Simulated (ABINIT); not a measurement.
# Electron bands of LiBr

LiBr (space group P6₃mc, No. 186), with a = 4.140 Å and c = 6.693 Å. The bands below were taken from an LDA calculation by ABINIT (a plane-wave cutoff of 898 eV). Dots are the computed points. Zero is the top of the valence band.

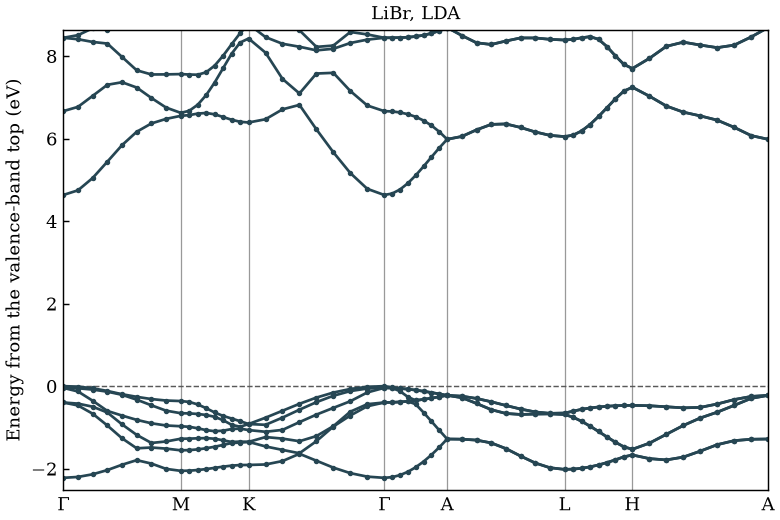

**Where on the path is the highest filled state?** At Γ.

**Where is the bottom of the conduction band?** At Γ.

**Is the gap on this path direct, and how large is it?** Direct, 4.63 eV.

Gaps from LDA tend to fall short of measured ones, often by a third or more. Spin–orbit coupling isn't included. This is not the usual form of LiBr, which has the space group Fm3̄m.

Wall times in the study that this comes from, which may hold more runs than are used here (ABINIT, LDA, LiBr, 4 atoms, cutoff 33 Ha), all on 4 MPI ranks of AMD EPYC 7571, shared host:

| run | k-mesh | wall time |
| --- | --- | --- |
| SCF | 6×6×4 | 70 s |
| bands | – | 79 s |

Each time is that of one step. Some steps read the files of earlier runs, which need not all be listed here.
